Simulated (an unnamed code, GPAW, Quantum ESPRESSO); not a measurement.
## Bands by layer and vacuum level of monolayer Al5BiN4

Aim: the bands that angle-resolved photoemission would see on monolayer Al5BiN4, and the vacuum level. Spin–orbit coupling is left out of the bands unless a step names it.

Program: unnamed code, Quantum ESPRESSO 7.5 and GPAW 26.7.0. Level of theory: DFT, PBEsol, plane-wave PAW, default files, scalar-relativistic, in the first sound run; inputs show where later runs differ. Results are calculated unless marked as measured.

## Step 1: Starting point

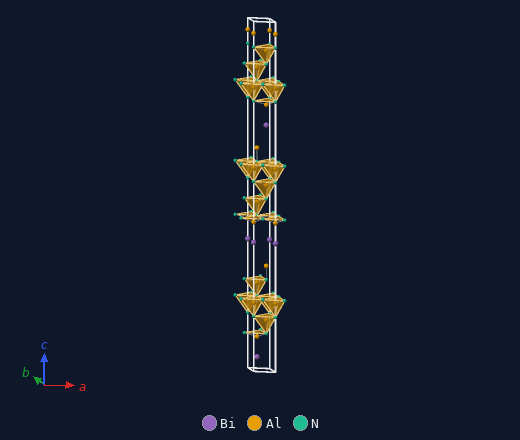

The cell as given, slightly off an axis (bismuth purple, aluminium orange, nitrogen teal). This picture shows the conventional cell, with its axes. Some periodic images of atoms are drawn too.

Coordinates:

```cif
data_structure
_symmetry_space_group_name_H-M 'R3m:H'
_symmetry_Int_Tables_number 160
_cell_length_a 3.1399
_cell_length_b 3.1399
_cell_length_c 49.2697
_cell_angle_alpha 90.000
_cell_angle_beta 90.000
_cell_angle_gamma 120.000
_cell_volume 420.68
loop_
_atom_site_label
_atom_site_type_symbol
_atom_site_symmetry_multiplicity
_atom_site_Wyckoff_symbol
_atom_site_fract_x
_atom_site_fract_y
_atom_site_fract_z
_atom_site_occupancy
Bi1 Bi 3 a 0.33333 0.66667 0.03505 1
Al1 Al 3 a 0.33333 0.66667 0.09330 1
Al2 Al 3 a 0.66667 0.33333 0.14510 1
Al3 Al 3 a 0.00000 0.00000 0.19661 1
Al4 Al 3 a 0.33333 0.66667 0.24805 1
Al5 Al 3 a 0.66667 0.33333 0.29929 1
N1 N 3 a 0.66667 0.33333 0.10599 1
N2 N 3 a 0.00000 0.00000 0.15754 1
N3 N 3 a 0.33333 0.66667 0.20903 1
N4 N 3 a 0.66667 0.33333 0.26003 1
```

## Step 2: The crystal that the slab is cut from

The crystal itself, as given and without relaxation, is the reference for what the surface changes.

Contents of input.yaml:

```yaml
crystal:
  lattice:
    - [1.5699594878, 0.9064165329, 16.4232399394]
    - [-1.5699594878, 0.9064165329, 16.4232399394]
    - [0.0, -1.8128330658, 16.4232399394]
  atoms:
    - { symbol: Bi, position: [0.631617, 0.631617, 0.631617] }
    - { symbol: Al, position: [0.573366, 0.573366, 0.573366] }
    - { symbol: Al, position: [0.18823133, 0.18823133, 0.18823133] }
    - { symbol: Al, position: [0.80338833, 0.80338833, 0.80338833] }
    - { symbol: Al, position: [0.41861267, 0.41861267, 0.41861267] }
    - { symbol: Al, position: [0.034044, 0.034044, 0.034044] }
    - { symbol: "N", position: [0.227345, 0.227345, 0.227345] }
    - { symbol: "N", position: [0.84245767, 0.84245767, 0.84245767] }
    - { symbol: "N", position: [0.45764, 0.45764, 0.45764] }
    - { symbol: "N", position: [0.07330467, 0.07330467, 0.07330467] }
kpoints:
  mp_grid: { grid: [8, 8, 8] }
scf:
  occupations: { method: fermi_dirac, width: 0.05 }
  n_extra_bands: 4
hamiltonian:
  xc: pbesol
  pseudopotentials: { kind: paw }
output:
  forces: true
  stress: true
```

Command:

```console
$ dft run input.yaml --threads 4 --pin off --max-ram 12288MiB --backend cpu --events-out ev --progress --plain --runs-dir out
```

Numbers of over 12 decimals in the logs are rounded to 6 here.

The log of the run:

```text
basis.fft_grid_basis auto: the FFT boxes are laid along the combinations [[1, 0, -1], [0, 1, -1], [0, 0, 1]] of the cell's own vectors, 3.140, 3.140 and 16.523 Å long. The dense box has 24×24×120 points. Along the cell's own vectors, as sized, it would have 120×120×120, 25.00 times as many. Of the 6 symmetry operations that the crystal satisfies within crystal.symmetry.tolerance (time reversal apart; of a slab, those [...]
scf.n_extra_bands = 4 over 25 filled bands (N_el = 50.0): the run solves 29 bands
Engine: dft, aarch64-unknown-linux-gnu
Pseudopotentials: kind: paw
Pseudopotential: Bi, paw, valence charge 15, recommended cutoff 420 eV (normal), Bi.paw
Pseudopotential: Al, paw, valence charge 3, recommended cutoff 420 eV (normal), Al.paw
Pseudopotential: N, paw, valence charge 5, recommended cutoff 420 eV (normal), N.paw
Functional definition: PBEsol
  exchange = pbesol_x
  correlation = pbesol_c
Crystal: 10 atoms, lattice volume = 140.225 Å³
Basis set: ecut = 420 eV, 2719 PW (Γ), FFT grids on a1−a3, a2−a3, a3, exchange–correlation on 48×48×240 points (8 copies of the dense FFT grid, shifted against one another)
Bands: 29, of which v1, the nominal top of the filled ones, is band 25 counted from 1 (24 counted from 0)
Symmetry: 6 space group operations
Space group: R3m (ITA 160), of the structure as read, at distance tolerance 5.2e-5 Å
k-points: 65 of 512 (time reversal used)
Non-local potential: Bi, projectors of the file, l = 0: 2, l = 1: 2, l = 2: 2, l = 3: 2
Non-local potential: Al, projectors of the file, l = 0: 2, l = 1: 2, l = 2: 1
Non-local potential: N, projectors of the file, l = 0: 2, l = 1: 2, l = 2: 1
PAW form: soft (Blöchl's): semilocal exchange-correlation on the pseudo side does not see the compensation charge
PAW frozen core: Bi, regenerated for the run's functional, and the local potential with it (the file was generated under x = pbe(κ = 0.804, μ = 0.219515), c = pbe(β = 0.066725))
PAW frozen core: Al, regenerated for the run's functional, and the local potential with it (the file was generated under x = pbe(κ = 0.804, μ = 0.219515), c = pbe(β = 0.066725))
PAW frozen core: N, regenerated for the run's functional, and the local potential with it (the file was generated under x = pbe(κ = 0.804, μ = 0.219515), c = pbe(β = 0.066725))
PAW one-centre angular grid: Bi, 590 points (default); XC on 64 Gauss nodes
PAW one-centre angular grid: Al, 110 points (default); XC on 64 Gauss nodes
PAW one-centre angular grid: N, 110 points (default); XC on 64 Gauss nodes
Initial density: superposition of atomic densities (neutral atoms: chi_scale 0, normalization atom), corrected by the library's trained network
Initial wavefunctions: pseudopotential atomic-orbital guess
Functional: x = pbesol(κ = 0.804, μ = 0.123457), c = pbesol(β = 0.046)
SCF iter   1: F=—  HF=-16388.900522 eV  |F-HF|=—  |Δ(HF+E_count)|=         —  Δρ=9.38e-3  dr2=3.35e-1  ethr=1.77e-3  ⟨swp⟩=7.5  Hψ=9430  notcnv=0
preconditioner: auto → Kerker (q_TF=auto, 2.297 Å⁻¹)  [metal: Δε(μ)=0.133 eV  Ē_g=9.129 eV  σ=0.050 eV  W_gap=0.44  n_scr=12 (ndim 8)  ℏωp=19.8 eV  f_vac=0.000  D(μ)=1.52/eV (n_scr^D=6)]
SCF iter   2: F=—  HF=-16388.860913 eV  |F-HF|=—  |Δ(HF+E_count)|=   3.96e-2  Δρ=2.31e-3  dr2=1.06e-1  ethr=6.69e-4  ⟨swp⟩=2.7  Hψ=3345  notcnv=0  defer=13
preconditioner: auto → none  [insulator: Δε(μ)=0.373 eV  Ē_g=9.181 eV  σ=0.050 eV  W_gap=0.63  n_scr=12 (ndim 8)  ℏωp=19.8 eV  f_vac=0.000  D(μ)=1.88/eV (n_scr^D=8)  ε∞_Penn≈5.7]
SCF iter   3: F=—  HF=-16388.846691 eV  |F-HF|=—  |Δ(HF+E_count)|=   1.42e-2  Δρ=1.85e-3  dr2=1.41e-2  ethr=2.13e-4  ⟨swp⟩=3.2  Hψ=3411  notcnv=0  defer=13
SCF iter   4: F=—  HF=-16388.844162 eV  |F-HF|=—  |Δ(HF+E_count)|=   2.53e-3  Δρ=7.68e-4  dr2=2.44e-3  ethr=2.81e-5  ⟨swp⟩=2.4  Hψ=3286  notcnv=0  defer=9
SCF iter   5: F=—  HF=-16388.844421 eV  |F-HF|=—  |Δ(HF+E_count)|=   2.59e-4  Δρ=5.81e-4  dr2=7.65e-3  ethr=4.88e-6  ⟨swp⟩=2.0  Hψ=3505  notcnv=0  defer=9  recentre
SCF iter   6: F=—  HF=-16388.843867 eV  |F-HF|=—  |Δ(HF+E_count)|=   5.54e-4  Δρ=1.66e-4  dr2=6.31e-5  ethr=4.88e-6  ⟨swp⟩=2.1  Hψ=2319  notcnv=0  defer=9
SCF iter   7: F=—  HF=-16388.843809 eV  |F-HF|=—  |Δ(HF+E_count)|=   5.79e-5  Δρ=5.40e-5  dr2=3.68e-6  ethr=1.26e-7  ⟨swp⟩=1.8  Hψ=2432  notcnv=0  defer=9
SCF iter   8: F=—  HF=-16388.843809 eV  |F-HF|=—  |Δ(HF+E_count)|=   2.64e-7  Δρ=1.69e-5  dr2=3.03e-7  ethr=7.35e-9  ⟨swp⟩=2.5  Hψ=3163  notcnv=0  defer=9
SCF iter   9: F=-16388.843809 eV  HF=-16388.843809 eV  |F-HF|=4.23e-9  |Δ(HF+E_count)|=   2.74e-8  Δρ=4.92e-6  dr2=1.44e-8  ethr=2.00e-10  ⟨swp⟩=4.2  Hψ=6952  notcnv=0
SCF 1 converged in 9 iterations: F = -16388.843809 eV  dr2 = 1.44e-8
  greatest PAW one-centre occupation: 0.987 electrons in one spin orbital (limit 2), on the Bi atom at site 0 (counted from 0), in its partial waves of l = 2
SCF converged after 9 iterations
Free energy (F): -16388.843809 eV
Harris-Foulkes:  -16388.843809 eV  (|F-HF|=4.23e-9)
Internal energy: -16388.827118 eV  (E = F + TS)
E sigma→0 (E₀):  -16388.835463 eV
Entropy (-TS):   -0.016690 eV (-1.669 meV/atom)
Fermi energy:    8.929706 eV
--- Per-component energies (eV) ---
  E_band       = -62.940352
  E_kinetic    = 952.627507
  E_local      = -3166.790651  (includes V_loc(G=0)·N_el)
  E_nonlocal   = 793.326350
  E_hartree    = 1169.858977
  E_xc         = -589.291753
  E_vxc        = -599.226227  (∫ρ·V_xc dr)
  E_paw        = -13273.958076  (= ΣΔE_a)
  E_vpaw       = -382.595049  (= ΣTr[D̂ρ^β])
  E_aug_tail   = -0.000101  (compensation charges beyond the density's cutoff)
  E_ewald      = -2274.897213
  E_core_change = 0.297843  (= ΣΔE_core)
  E_smearing   = -0.016690  (= −TS)
  E_closure    = 0.000000  (closes the sum)
  Σ components = -16388.843809   (vs F -16388.843809, Δ=0.00e0)
--- Forces (eV/Å), atoms counted from 1 ---
  atom   1  Bi    -0.00000000     0.00000000    -0.09551674
  atom   2  Al     0.00000000    -0.00000000    -0.01748843
  atom   3  Al     0.00000000    -0.00000000     0.08498462
  atom   4  Al     0.00000000    -0.00000000     0.08726234
  atom   5  Al     0.00000000    -0.00000000     0.07679932
  atom   6  Al     0.00000000    -0.00000000     0.11871923
  atom   7  N     -0.00000000     0.00000000    -0.09281277
  atom   8  N     -0.00000000     0.00000000    -0.06009010
  atom   9  N     -0.00000000     0.00000000    -0.05143013
  atom  10  N     -0.00000000    -0.00000000    -0.05040736
  max |Σ_I F_I| component: 2.00e-5 eV/Å
--- Stress (GPa, compression-positive) ---
       -3.435314      -0.000000       0.000000
       -0.000000      -3.435314       0.000000
        0.000000       0.000000      -3.341269
  P = ⅓ Tr σ = -3.4040 GPa (-34.040 kbar)
```

Elapsed: 4.9 s, on 4 threads of Arm Neoverse V2, shared host; peak memory 0.53 GiB.

Reading the cycles: dr2 is the Hartree energy of the density residual (eV), the measure of convergence; HF is the Harris–Foulkes estimate of the energy, which meets the free energy F at convergence.

Numbers from this step:

```yaml
free_energy: -16388.8438 eV
energy_at_zero_smearing: -16388.8355 eV
smearing_term_ts: 0.01669 eV
fermi_energy: 8.930 eV
symmetry_operations: 6
pressure: -3.404 GPa
```

At this lattice the functional leaves a pressure of -3.4 GPa, which narrows the bands against the functional's own equilibrium.

The run ends at a pressure of -3.40 GPa, with forces up to 0.12 eV/Å.

[end of part 1 of 5]

[Logs are printed without paths, hosts, clocks, repeated set-up lines and the standing remarks that a program may print on its own settings, such as how far it seeks lower states.]

[Hosts, paths, dates, database ids (printed as entryN), source tags and the programs' standing remarks are cut or masked in the printed files.]

[Maps of the electrostatic potential energy from the unnamed code leave out the sawtooth potential of an applied field or a dipole correction, so their vacuum need not be flat; work functions include it.]
